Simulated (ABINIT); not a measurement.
# Phonon calculation, with input and output: Cu (part 1 of 2)

System: Cu (P6₃/mmc, 2 atoms in the cell).
Method: Kohn-Sham DFT of a periodic cell, LDA, PseudoDojo NC SR LDA v0.4.1 standard, no spin polarisation (ABINIT 10.8.3).

The structure derives from a Materials Project entry.

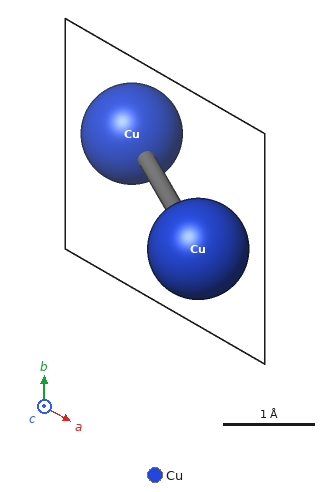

**Figure 1.** The input geometry (ball-and-stick view of the cell of the calculation, along the c axis). An atom can appear more than once, as a periodic image.

**The input**
```
# Datasets
ndtset 2

# Pseudopotentials
pp_dirpath "./"
pseudos "Cu.upf"

# Structure
acell 4.7887486792 4.7887486793 7.7716328581
rprim
     1.0000000000     0.0000000000     0.0000000000
    -0.5000000000     0.8660254038     0.0000000000
     0.0000000000     0.0000000000     1.0000000000
ntypat 1
znucl 29
natom 2
typat 1 1
xred
            2/3            1/3            3/4
            1/3            2/3            1/4

# Plane-wave basis
ecut 46.0

# k points
ngkpt 14 14 8
nshiftk 1
shiftk 0.0 0.0 0.0

# Exchange and correlation
ixc 7

# Bands and occupations
nband 27
occopt 7
tsmear 0.2 eV

# SCF cycle
nstep 80

# Output
prteig 0
prtebands 0
prtwf 0
prtden 0
prtpot 0

# Dataset 1: ground state
kptopt1 1
tolvrs1 1.0e-15
prtwf1 1
tolwfr1 1.0e-14
nbdbuf1 4
nline1 6

# Dataset 2: response at q = 0 to atomic displacements
rfphon2 1
rfatpol2 1 2
rfdir2 1 1 1
getwfk2 1
kptopt2 2
nqpt2 1
qpt2 0.0 0.0 0.0
tolvrs2 1.0e-9
```

**File mrgddb.in**
```
merged_DDB
Cu
2
runo_DS1_DDB
runo_DS2_DDB
```

**File anaddb.abi**
```
ddb_filepath "merged_DDB"
output_file "anaddb.abo"
outdata_prefix "ana"
asr 2
chneut 0
dipdip 0
dieflag 0
enunit 0
eivec 1
nph1l 1
qph1l 0.0 0.0 0.0 1.0
```

Hardware: 4 threads of AMD EPYC (Zen 5), 32 GiB of memory available, shared host.

Launch command:
```bash
mpirun --bind-to none -np 4 abinit run.abi > log 2>&1
mrgddb < mrgddb.in > mrgddb.log 2>&1
anaddb anaddb.abi > anaddb.log 2>&1
```

**What the program printed**
```
.Version 10.8.3 of ABINIT
 DATASET    1 : space group P6_3/m m c (#194); Bravais hP (primitive hexag.)
================================================================================
 Values of the parameters that define the memory need for DATASET  1.
     intxc =       0    ionmov =       0      iscf =       7    lmnmax =       6
     lnmax =       6     mgfft =      48  mpssoang =       3    mqgrid =    3001
     natom =       2  nloc_mem =       1    nspden =       1   nspinor =       1
    nsppol =       1      nsym =      24    n1xccc =    2501    ntypat =       1
    occopt =       7   xclevel =       1
       mpw =        2334          nfft =       43200          nkpt =         120
================================================================================
================================================================================

 DATASET    2 : space group P6_3/m m c (#194); Bravais hP (primitive hexag.)
================================================================================
 Values of the parameters that define the memory need for DATASET  2 (RF).
     intxc =       0      iscf =       7    lmnmax =       6     lnmax =       6
     mgfft =      48  mpssoang =       3    mqgrid =    3001     natom =       2
  nloc_mem =       1    nspden =       1   nspinor =       1    nsppol =       1
      nsym =      24    n1xccc =    2501    ntypat =       1    occopt =       7
   xclevel =       1
      nfft =       43200          nkpt =         788
================================================================================
================================================================================

--------------------------------------------------------------------------------
------------- Echo of variables that govern the present computation ------------
--------------------------------------------------------------------------------
 -outvars: echo values of preprocessed input variables --------
            acell      4.7887486792E+00  4.7887486793E+00  7.7716328581E+00 Bohr
              amu      6.35460000E+01
             ecut      4.60000000E+01 Hartree
           getwfk1          0
           getwfk2          1
                       outvar_i_n : Printing only first  50 k-points.
              ixc           7
           jdtset        1    2
                       outvar_i_n : Printing only first  50 k-points.
           kptopt1          1
           kptopt2          2
         kptrlatt       14    0    0      0   14    0      0    0    8
          kptrlen      6.21730629E+01
            natom           2
            nband1         27
            nband2         27
           nbdbuf1          4
           nbdbuf2          2
           ndtset           2
            ngfft          30      30      48
             nkpt1        120
             nkpt2        788
            nline1          6
            nline2          4
             nqpt1          0
             nqpt2          1
            nstep          80
             nsym          24
           ntypat           1
                       prtocc : prtvol=0, do not print more k-points.
                       prtocc : prtvol=0, do not print more k-points.
           occopt           7
        optdriver1          0
        optdriver2          1
           prtden           0
        prtebands           0
           prteig           0
            prtwf1          1
            prtwf2          0
           rfphon1          0
           rfphon2          1
            rprim      1.0000000000E+00  0.0000000000E+00  0.0000000000E+00
                      -5.0000000000E-01  8.6602540380E-01  0.0000000000E+00
                       0.0000000000E+00  0.0000000000E+00  1.0000000000E+00
          spgroup         194
           tolvrs1     1.00000000E-15
           tolvrs2     1.00000000E-09
           tolwfr1     1.00000000E-14
           tolwfr2     0.00000000E+00
           tsmear      7.34986444E-03 Hartree
            typat      1  1
                       outvars : Printing only first  50 k-points.
           xangst      1.2670483340E+00  7.3153069676E-01  3.0844282479E+00
                      -1.7639069697E-11  1.4630613935E+00  1.0281427493E+00
            xcart      2.3943743396E+00  1.3823926696E+00  5.8287246436E+00
                      -3.3333010842E-11  2.7647853391E+00  1.9429082145E+00
             xred      6.6666666667E-01  3.3333333333E-01  7.5000000000E-01
                       3.3333333333E-01  6.6666666667E-01  2.5000000000E-01
            znucl       29.00000

================================================================================

 chkinp: Checking input parameters for consistency, jdtset=   1.

 chkinp: Checking input parameters for consistency, jdtset=   2.

================================================================================
== DATASET  1 ==================================================================

--- !DatasetInfo
iteration_state: {dtset: 1, }
dimensions: {natom: 2, nkpt: 120, mband: 27, nsppol: 1, nspinor: 1, nspden: 1, mpw: 2334, }
cutoff_energies: {ecut:  46.0, pawecutdg:  -1.0, }
electrons: {nelect:   3.80000000E+01, charge:   0.00000000E+00, occopt:   7.00000000E+00, tsmear:   7.34986444E-03, }
meta: {optdriver: 0, ionmov: 0, optcell: 0, iscf: 7, paral_kgb: 0, }
...

 Exchange-correlation functional for the present dataset will be:
  LDA: Perdew-Wang 92 LSD fit to Ceperley-Alder data - ixc=7
  J.P.Perdew and Y.Wang, PRB 45, 13244 (1992)

 Real(R)+Recip(G) space primitive vectors, cartesian coordinates (Bohr,Bohr^-1):
 R(1)=  4.7887487  0.0000000  0.0000000  G(1)=  0.2088228  0.1205639  0.0000000
 R(2)= -2.3943743  4.1471780  0.0000000  G(2)=  0.0000000  0.2411278  0.0000000
 R(3)=  0.0000000  0.0000000  7.7716329  G(3)=  0.0000000  0.0000000  0.1286731
 Unit cell volume ucvol=  1.5434302E+02 bohr^3
 Angles (23,13,12)=  9.00000000E+01  9.00000000E+01  1.20000000E+02 degrees

 getcut: wavevector=  0.0000  0.0000  0.0000  ngfft=  30  30  48
         ecut(hartree)=     46.000   => boxcut(ratio)=   2.02295

--- Pseudopotential description ------------------------------------------------
- pspini: atom type   1  psp file is ./Cu.upf
  29.00000  19.00000  180309                  znucl, zion, pspdat
12 -1012 2 -1 1456                            pspcod,pspxc,lmax,lloc,mmax
     nproj     2     2     2

   1.65361699E+03                                ecore*ucvol(ha*bohr**3)
--------------------------------------------------------------------------------

================================================================================

--- !BeginCycle
iteration_state: {dtset: 1, }
solver: {iscf: 7, nstep: 80, nline: 6, wfoptalg: 0, }
tolerances: {tolwfr: 1.00E-14, tolvrs: 1.00E-15, }
...

     iter   Etot(hartree)      deltaE(h)  residm     vres2
 ETOT  1  -378.59902818130    -3.786E+02 2.535E-01 4.976E+02
 ETOT  2  -378.44244754168     1.566E-01 3.813E-05 1.280E+03
 ETOT  3  -378.92207995975    -4.796E-01 5.423E-03 3.210E+00
 ETOT  4  -378.92314331773    -1.063E-03 1.054E-05 2.523E-01
 ETOT  5  -378.92322984804    -8.653E-05 7.320E-07 5.759E-03
 ETOT  6  -378.92323188275    -2.035E-06 2.699E-08 2.703E-05
 ETOT  7  -378.92323189252    -9.769E-09 1.441E-10 1.701E-07
 ETOT  8  -378.92323189258    -6.020E-11 8.510E-13 7.957E-10
 ETOT  9  -378.92323189258    -1.762E-12 9.627E-15 5.716E-11
 ETOT 10  -378.92323189258    -1.990E-12 9.034E-15 1.763E-12
 ETOT 11  -378.92323189258     1.023E-12 9.853E-15 9.016E-15
 ETOT 12  -378.92323189258     3.070E-12 9.932E-15 1.705E-15
 ETOT 13  -378.92323189258    -1.990E-12 9.953E-15 1.221E-17

 At SCF step   13  max residual=  9.95E-15 < tolwfr=  1.00E-14 AND vres2   =  1.22E-17 < tolvrs=  1.00E-15 =>converged.

 Cartesian components of stress tensor (hartree/bohr^3)
  sigma(1 1)=  3.02721838E-04  sigma(3 2)=  0.00000000E+00
  sigma(2 2)=  3.02721833E-04  sigma(3 1)=  0.00000000E+00
  sigma(3 3)=  2.50635497E-04  sigma(2 1)=  8.40537490E-13

--- !ResultsGS
iteration_state: {dtset: 1, }
comment   : Summary of ground state results
lattice_vectors:
- [  4.7887487,   0.0000000,   0.0000000, ]
- [ -2.3943743,   4.1471780,   0.0000000, ]
- [  0.0000000,   0.0000000,   7.7716329, ]
lattice_lengths: [   4.78875,    4.78875,    7.77163, ]
lattice_angles: [ 90.000,  90.000, 120.000, ] # degrees, (23, 13, 12)
lattice_volume:   1.5434302E+02
convergence: {deltae: -1.990E-12, res2:  1.221E-17, residm:  9.953E-15, diffor: null, }
etotal    :  -3.78923232E+02
entropy   :   0.00000000E+00
fermie    :   3.65016021E-01
cartesian_stress_tensor: # hartree/bohr^3
- [  3.02721838E-04,   8.40537490E-13,   0.00000000E+00, ]
- [  8.40537490E-13,   3.02721833E-04,   0.00000000E+00, ]
- [  0.00000000E+00,   0.00000000E+00,   2.50635497E-04, ]
pressure_GPa:  -8.3956E+00
xred      :
- [  6.6667E-01,   3.3333E-01,   7.5000E-01, Cu]
- [  3.3333E-01,   6.6667E-01,   2.5000E-01, Cu]
cartesian_forces: # hartree/bohr
- [  1.12457153E-28,  -1.94781503E-28,  -0.00000000E+00, ]
- [ -1.12457153E-28,   1.94781503E-28,  -0.00000000E+00, ]
force_length_stats: {min:   2.24914307E-28, max:   2.24914307E-28, mean:   2.24914307E-28, }
...

 Integrated electronic density in atomic spheres:
 ------------------------------------------------
 Atom  Sphere_radius  Integrated_density
    1        2.00000         17.37152835
    2        2.00000         17.37152835
================================================================================

 ----iterations are completed or convergence reached----

 Mean square residual over all n,k,spin=   23.544E-16; max=  99.526E-16
 reduced coordinates (array xred) for    2 atoms
       0.666666666667      0.333333333333      0.750000000000
       0.333333333333      0.666666666667      0.250000000000
 rms dE/dt=  1.1634E-27; max dE/dt=  2.1541E-27; dE/dt below (all hartree)
    1       0.000000000000      0.000000000000      0.000000000000
    2       0.000000000000     -0.000000000000      0.000000000000

 cartesian coordinates (angstrom) at end:
    1      1.26704833401884     0.73153069675556     3.08442824791609
    2     -0.00000000001764     1.46306139351111     1.02814274930536

 cartesian forces (hartree/bohr) at end:
    1      0.00000000000000    -0.00000000000000    -0.00000000000000
    2     -0.00000000000000     0.00000000000000    -0.00000000000000
 frms,max,avg= 1.2985434E-28 1.9478150E-28   0.000E+00  0.000E+00  0.000E+00 h/b

 cartesian forces (eV/Angstrom) at end:
    1      0.00000000000000    -0.00000000000000    -0.00000000000000
    2     -0.00000000000000     0.00000000000000    -0.00000000000000
 frms,max,avg= 6.6773784E-27 1.0016068E-26   0.000E+00  0.000E+00  0.000E+00 e/A
 length scales=  4.788748679200  4.788748679300  7.771632858100 bohr
              =  2.534096668055  2.534096668108  4.112570997221 angstroms
 Fermi (or HOMO) energy (hartree) =   0.36502   Average Vxc (hartree)=  -0.51693
 Eigenvalues (hartree) for nkpt= 120  k points:
 kpt#   1, nband= 27, wtk=  0.00064, kpt=  0.0000  0.0000  0.0000 (reduced coord)
  -3.74217   -3.74152   -2.19529   -2.19131   -2.19131   -2.19059   -2.19059   -2.19058
   0.01117    0.17271    0.25405    0.25581    0.25581    0.26423    0.26423    0.27483
   0.27483    0.30515    0.30515    0.32752    0.51306    1.16389    1.17207    1.17207
   1.23778    1.23778    1.26085
      occupation numbers for kpt#   1
   2.00000    2.00000    2.00000    2.00000    2.00000    2.00000    2.00000    2.00000
   2.00000    2.00000    2.00000    2.00000    2.00000    2.00000    2.00000    2.00000
   2.00000    2.00000    2.00000    2.00000    0.00000    0.00000    0.00000    0.00000
   0.00000    0.00000    0.00000
 prteigrs : prtvol=0 or 1, do not print more k-points.
```
